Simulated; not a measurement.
# Single-point calculation of La$_{2}$Sb

System: La$_{2}$Sb (I4/mmm, 6 atoms in the cell).
Method: DFT, PBE, plane waves, PAW, no spin polarisation.

The structure derives from an entry of the Crystallography Open Database. Figures and captions count atoms from 1; the log counts them from 0 in places.

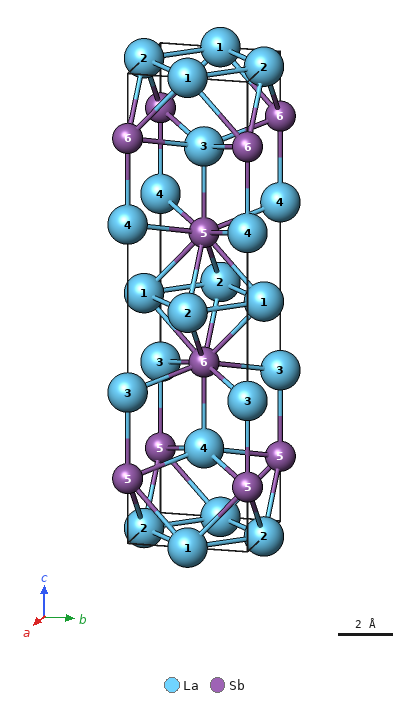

Figure 1. The structure as given in the input (ball-and-stick view of the cell 2 times as large as that of the calculation, set on its symmetry axes, seen slightly off an axis; atoms are numbered from 1 in the order of the input).

### Input
```yaml
crystal:
  lattice:
    - [-2.3303148828, 2.3303148828, 9.1103160986]
    - [2.3303148828, -2.3303148828, 9.1103160986]
    - [2.3303148828, 2.3303148828, -9.1103160986]
  atoms:
    - { symbol: La, position: [0.5, 0.0, 0.5] }
    - { symbol: La, position: [0.0, 0.5, 0.5] }
    - { symbol: La, position: [0.3211984061, 0.3211984061, 0.0] }
    - { symbol: La, position: [0.6788015939, 0.6788015939, 0.0] }
    - { symbol: Sb, position: [0.1379290853, 0.1379290853, 0.0] }
    - { symbol: Sb, position: [0.8620709147, 0.8620709147, 0.0] }
basis:
  ecutwfc: 420
  ecutrho_ratio: 4
kpoints:
  mp_grid: { grid: [8, 8, 8] }
hamiltonian:
  xc: pbe
scf:
  occupations: { method: gaussian, width: 0.05 }
  n_extra_bands: 8
output:
  forces: true
  stress: true
  write_density: true
  write_potential: true
  elf: true
  volumetric_format: npy
```

Launch command:
```bash
dft run input.yaml --threads 4 --pin off --max-ram 8192MiB --backend cpu --events-out ev --progress --plain --runs-dir out
```

### Log
```
basis.fft_grid_basis auto: the FFT boxes are laid along the combinations [[1, -1, 0], [0, 1, 0], [1, 0, 1]] of the cell's own vectors, 6.591, 9.688 and 4.661 Å long. The dense box has 45×72×32 points. Along the cell's own vectors, as sized, it would have 72×72×72, 3.60 times as many. Of the 16 symmetry operations that the crystal satisfies within crystal.symmetry.tolerance (time reversal apart; of a slab, those that keep its plane) the dense box along the cell's own vectors carries 16, and the one as laid loses 14 of those. basis.fft_grid_basis: typed keeps the cell's own vectors: state it where this run's energies or levels are differenced outside the engine with another run's, or held beside a run that keeps those vectors. Those combinations have planes normal to reciprocal vector 3, as the cell's own vectors have. Each planar average written beside output.write_density, output.write_potential has a row for each plane of the box: 32. The volumetric files lie along those combinations, not along the cell's own vectors: a cube or XSF file states them, and fields.json those of NumPy files.
scf.n_extra_bands = 8 over 37 filled bands (N_el = 74.0): the run solves 45 bands
Engine: dft, aarch64-unknown-linux-gnu
Pseudopotentials: kind: paw
Pseudopotential: La, paw, valence charge 11, recommended cutoff 420 eV (normal), La.paw
Pseudopotential: Sb, paw, valence charge 15, recommended cutoff 420 eV (normal), Sb.paw
Functional definition: PBE
  parameter kappa = 0.804
  parameter beta = 0.06672455060314922
  exchange = pbe_x(kappa = kappa, mu = beta*pi^2/3)
  correlation = pbe_c(beta = beta)
Crystal: 6 atoms, lattice volume = 197.889 Å³
Basis set: ecut = 420 eV, 3871 PW (Γ), FFT grids on a1−a2, a2, a1+a3, exchange–correlation on 90×144×64 points (8 copies of the dense FFT grid, shifted against one another)
Bands: 45, of which v1, the nominal top of the filled ones, is band 37 counted from 1 (36 counted from 0)
Symmetry: 16 space group operations
Space group: I4/mmm (ITA 139), of the structure as read, at distance tolerance 5.8e-5 Å
k-points: 59 of 512
Non-local potential: La, projectors of the file, l = 0: 3, l = 1: 2, l = 2: 2, l = 3: 3
Non-local potential: Sb, projectors of the file, l = 0: 2, l = 1: 2, l = 2: 2, l = 3: 2
PAW form: soft (Blöchl's): semilocal exchange-correlation on the pseudo side does not see the compensation charge
PAW one-centre angular grid: La, 590 points (default); XC on 64 Gauss nodes
PAW one-centre angular grid: Sb, 590 points (default); XC on 64 Gauss nodes
Initial density: superposition of atomic densities (neutral atoms: chi_scale 0, normalization atom), corrected by the library's trained network
Initial wavefunctions: pseudopotential atomic-orbital guess
Functional: x = pbe(κ = 0.804, μ = 0.2195149727645171), c = pbe(β = 0.06672455060314922)
SCF iter   1: F=—  HF=-37974.817640 eV  |F-HF|=—  |Δ(HF+E_count)|=         —  Δρ=4.10e-3  dr2=1.90e-1  ethr=1.77e-3  ⟨swp⟩=8.3  Hψ=12979  notcnv=0  defer=1
preconditioner: auto → Kerker (q_TF=auto, 2.316 Å⁻¹)  [metal: Δε(μ)=0.006 eV  Ē_g=11.069 eV  σ=0.050 eV  W_gap=0.07  n_scr=42 (ndim 8)  ℏωp=17.9 eV  f_vac=0.000  D(μ)=9.67/eV (n_scr^D=80)]
SCF iter   2: F=—  HF=-37974.801591 eV  |F-HF|=—  |Δ(HF+E_count)|=   1.60e-2  Δρ=2.03e-3  dr2=1.99e-2  ethr=2.57e-4  ⟨swp⟩=4.4  Hψ=3992  notcnv=0  defer=145
SCF iter   3: F=—  HF=-37974.799284 eV  |F-HF|=—  |Δ(HF+E_count)|=   2.31e-3  Δρ=1.25e-3  dr2=7.74e-3  ethr=2.69e-5  ⟨swp⟩=2.1  Hψ=3680  notcnv=0  defer=145
SCF iter   4: F=—  HF=-37974.798157 eV  |F-HF|=—  |Δ(HF+E_count)|=   1.13e-3  Δρ=2.59e-4  dr2=2.16e-4  ethr=1.05e-5  ⟨swp⟩=2.1  Hψ=3827  notcnv=0  defer=145
SCF iter   5: F=—  HF=-37974.798159 eV  |F-HF|=—  |Δ(HF+E_count)|=   2.37e-6  Δρ=8.32e-5  dr2=3.56e-5  ethr=2.92e-7  ⟨swp⟩=2.2  Hψ=4522  notcnv=0  defer=145
SCF iter   6: F=—  HF=-37974.798232 eV  |F-HF|=—  |Δ(HF+E_count)|=   7.30e-5  Δρ=2.43e-5  dr2=3.22e-6  ethr=4.81e-8  ⟨swp⟩=2.2  Hψ=3721  notcnv=0  defer=145
SCF iter   7: F=—  HF=-37974.798232 eV  |F-HF|=—  |Δ(HF+E_count)|=   1.11e-7  Δρ=7.88e-6  dr2=4.15e-7  ethr=4.35e-9  ⟨swp⟩=2.5  Hψ=4466  notcnv=0  defer=145
SCF iter   8: F=-37974.798232 eV  HF=-37974.798232 eV  |F-HF|=1.21e-8  |Δ(HF+E_count)|=   2.05e-8  Δρ=2.75e-6  dr2=2.66e-8  ethr=1.35e-10  ⟨swp⟩=23.4  Hψ=25280  notcnv=0
SCF 1 converged in 8 iterations: F = -37974.798232 eV  dr2 = 2.66e-8
  greatest PAW one-centre occupation: 0.995 electrons in one spin orbital (limit 2), on the Sb atom at site 5 (counted from 0), in its partial waves of l = 2
```

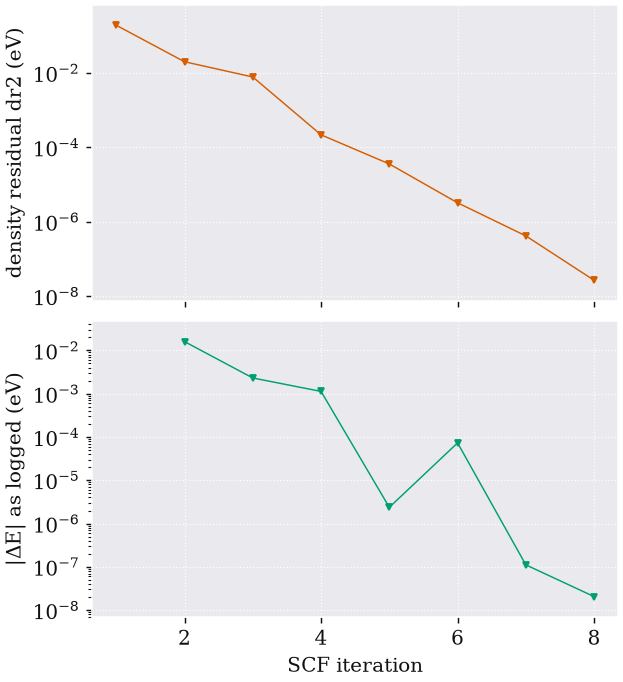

Figure 2. Convergence of the self-consistent field: density residual dr2 and size of the energy change against the SCF iteration. The residual falls at every step.

```
SCF converged after 8 iterations
Free energy (F): -37974.798232 eV
Harris-Foulkes:  -37974.798232 eV  (|F-HF|=1.21e-8)
Internal energy: -37974.785979 eV  (E = F + TS)
E sigma→0 (E₀):  -37974.792105 eV
Entropy (-TS):   -0.012253 eV (-2.042 meV/atom)
Fermi energy:    11.343134 eV
--- Per-component energies (eV) ---
  E_band       = -451.657912
  E_kinetic    = 1187.913506
  E_local      = -4693.875579  (includes V_loc(G=0)·N_el)
  E_nonlocal   = 1107.036354
  E_hartree    = 1990.798023
  E_xc         = -836.086286
  E_vxc        = -785.576372  (∫ρ·V_xc dr)
  E_paw        = -30819.273343  (= ΣΔE_a)
  E_vpaw       = -1248.758350  (= ΣTr[D̂ρ^β])
  E_aug_tail   = -0.000004  (compensation charges beyond the density's cutoff)
  E_ewald      = -5911.298649
  E_smearing   = -0.012253  (= −TS)
  E_closure    = 0.000000  (closes the sum)
  Σ components = -37974.798232   (vs F -37974.798232, Δ=0.00e0)
--- Forces (eV/Å), atoms counted from 1 ---
  atom   1  La     0.00000000     0.00000000     0.00000000
  atom   2  La     0.00000000     0.00000000     0.00000000
  atom   3  La     0.00000000     0.00000000    -0.00235232
  atom   4  La     0.00000000     0.00000000     0.00235232
  atom   5  Sb     0.00000000    -0.00000000     0.00134389
  atom   6  Sb     0.00000000    -0.00000000    -0.00134389
  max |Σ_I F_I| component: 1.08e-18 eV/Å
--- Stress (GPa, compression-positive) ---
        0.001594      -0.000000       0.000000
       -0.000000       0.001594       0.000000
        0.000000       0.000000      -0.020783
  P = ⅓ Tr σ = -0.0059 GPa (-0.059 kbar)
--- Band table (eV; the first three rows and the last of 59) ---
  k-point 0: bands = ["-21.6737", "-21.6372", "-21.4207", "-20.9089", "-16.9931", "-16.9930", "-16.9873", "-16.9846", "-16.9829", "-16.9829", "-16.9829", "-16.9829", "-16.9812", "-16.9804", "-5.8275", "-5.8275", "-5.5579", "-5.4204", "-5.3800", "-5.3800", "-5.2380", "-5.2380", "-4.9689", "-4.6202", "-4.1125", "-4.1125", "1.9895", "2.5781", "7.8063", "9.3681", "9.4515", "9.5144", "9.5144", "10.2341", "10.2341", "10.5295", "10.7179", "11.0351", "11.3270", "11.9049", "11.9049", "12.5933", "12.7440", "12.7518", "12.7642"]
  k-point 1: bands = ["-21.6690", "-21.6382", "-21.3847", "-20.9474", "-16.9934", "-16.9933", "-16.9873", "-16.9849", "-16.9830", "-16.9828", "-16.9828", "-16.9826", "-16.9808", "-16.9800", "-5.8880", "-5.5876", "-5.5688", "-5.4220", "-5.4045", "-5.3220", "-5.2640", "-5.2420", "-4.9697", "-4.6573", "-4.4599", "-4.0819", "2.1694", "2.6332", "8.0649", "8.9663", "9.4329", "9.4997", "9.5640", "9.7180", "9.7467", "10.8749", "10.9084", "11.2145", "11.4301", "12.0015", "12.1382", "12.5874", "12.7487", "12.7588", "12.7873"]
  k-point 2: bands = ["-21.6586", "-21.6409", "-21.2951", "-21.0384", "-16.9934", "-16.9933", "-16.9871", "-16.9853", "-16.9833", "-16.9828", "-16.9823", "-16.9822", "-16.9797", "-16.9792", "-6.0225", "-5.5475", "-5.4730", "-5.4645", "-5.3342", "-5.2954", "-5.2424", "-5.1530", "-4.9500", "-4.9251", "-4.7432", "-4.0063", "2.5009", "2.6471", "8.6411", "8.6771", "8.7002", "9.0953", "9.1330", "9.5104", "10.4765", "10.8970", "11.1599", "11.1740", "12.1261", "12.5202", "12.6310", "12.6454", "12.7173", "12.7552", "12.8020"]
  k-point 58: bands = ["-21.6702", "-21.6411", "-21.4203", "-20.9089", "-16.9931", "-16.9930", "-16.9872", "-16.9847", "-16.9832", "-16.9832", "-16.9825", "-16.9825", "-16.9812", "-16.9804", "-5.8307", "-5.8307", "-5.6095", "-5.3649", "-5.3649", "-5.2786", "-5.2497", "-5.2497", "-5.0680", "-4.6202", "-4.1128", "-4.1128", "2.2081", "2.3748", "7.9346", "9.1775", "9.2630", "9.3327", "9.3327", "10.4791", "10.5292", "10.5292", "10.5329", "10.9375", "11.8571", "12.2924", "12.2924", "12.3974", "12.3974", "12.4895", "12.6183"]
```

### File v_z.tsv
```
# z_ang	v_es[eV]	v_tot[eV]
# format = dft-planar-average/11
# xc	pbe
# density_cutoff_ev	1680
# datasets	La=:simpson_from_first_knot:soft	Sb=:simpson_from_first_knot:soft
# lattice	-2.330314883	2.330314883	9.110316099
# lattice	2.330314883	-2.330314883	9.110316099
# lattice	2.330314883	2.330314883	-9.110316099
# sites	6
# site	57	0.000000000	2.330314883	0.000000000
# site	57	2.330314883	0.000000000	0.000000000
# site	57	0.000000000	0.000000000	5.852438020
# site	57	0.000000000	0.000000000	12.368194177
# site	51	0.000000000	0.000000000	2.513155133
# site	51	0.000000000	0.000000000	15.707477065
0.000000	3.599605e0	-7.455229e0
0.302752	3.608550e0	-7.400225e0
0.605504	3.661786e0	-7.235577e0
0.908256	3.815890e0	-6.934691e0
1.211008	4.118472e0	-6.449725e0
1.513760	4.581083e0	-5.775561e0
1.816512	5.169452e0	-4.960632e0
2.119264	5.789093e0	-4.111691e0
2.422016	6.325207e0	-3.364282e0
2.724768	6.710583e0	-2.796235e0
3.027520	6.921319e0	-2.425959e0
3.330272	7.012905e0	-2.198960e0
3.633024	7.068348e0	-2.038157e0
3.935776	7.143619e0	-1.894139e0
4.238528	7.248695e0	-1.764918e0
4.541280	7.346810e0	-1.675762e0
4.844032	7.387648e0	-1.644054e0
5.146784	7.346810e0	-1.675762e0
5.449536	7.248695e0	-1.764918e0
5.752288	7.143619e0	-1.894139e0
6.055040	7.068348e0	-2.038157e0
6.357792	7.012905e0	-2.198960e0
6.660544	6.921319e0	-2.425959e0
6.963296	6.710583e0	-2.796235e0
7.266048	6.325207e0	-3.364282e0
7.568800	5.789093e0	-4.111691e0
7.871552	5.169452e0	-4.960632e0
8.174304	4.581083e0	-5.775561e0
8.477056	4.118472e0	-6.449725e0
8.779808	3.815890e0	-6.934691e0
9.082560	3.661786e0	-7.235577e0
9.385313	3.608550e0	-7.400225e0
```

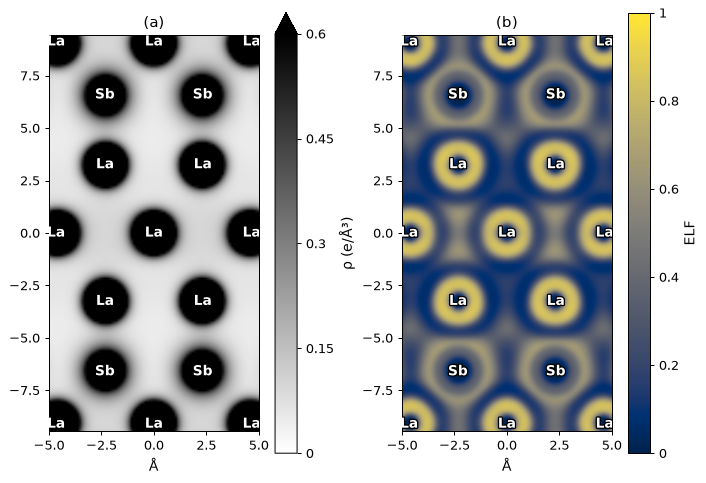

Figure 3. (a) valence electron density; (b) ELF on the (010) plane of the conventional cell. Atoms in the plane: La and Sb. La–Sb (3.34 Å): ρ is about 0.17 e/Å³ halfway; the ELF peaks at about 0.60 in the valence shell of Sb, 1.3 Å from its nucleus, and drops to about 0.15 between the two atoms; no shared electron pair. La–Sb (3.43 Å): ρ at the midpoint is about 0.15 e/Å³; the ELF peaks at about 0.55 in the valence shell of Sb, 1.3 Å from its nucleus, and drops to about 0.15 between the two atoms (a largely ionic contact). Away from the nuclei the density in this plane falls to 0.05 e/Å³ at its lowest.5. The strong features right at La lie inside the PAW spheres (semicore, d or f shells) and say nothing about bonding. Core electrons are frozen (PAW), so the fields are smoothed inside the atomic spheres.

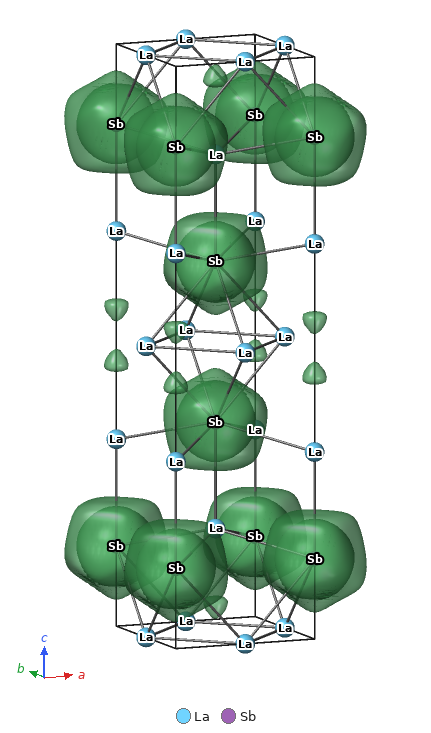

Figure 4. Isosurface of the electron localisation function at 0.55 (green), seen slightly off an axis. Core shells and regions of very low density are left out. Sticks mark near contacts. The outline is the cell set on symmetry axes. Profiles from the grid: La–La (3.30 Å): the ELF is about 0.10 at the midpoint; no shared electron pair. La–Sb (3.34 Å): the ELF peaks at about 0.60 in the valence shell of Sb, 1.3 Å from its nucleus, and drops to about 0.15 between the two atoms; no localised pair between them.

### Key numbers

```tsv
quantity	value
outcome	converged
space group (tolerance 0.01 Å)	I4/mmm (139)
electrons treated	74
free energy	−37974.7982 eV
Fermi energy	11.343 eV
pressure	−0.01 GPa
largest force (length of the vector)	0.002 eV/Å
hardware	4 threads of Arm Neoverse V2, 24 GiB of memory available, shared host
wall time	12 s (CPU time 45 s)
peak memory	0.85 GiB
```

### Remarks

Settings chosen away from the usual ones: scf.n_extra_bands = 8, basis.ecutrho_ratio = 4.
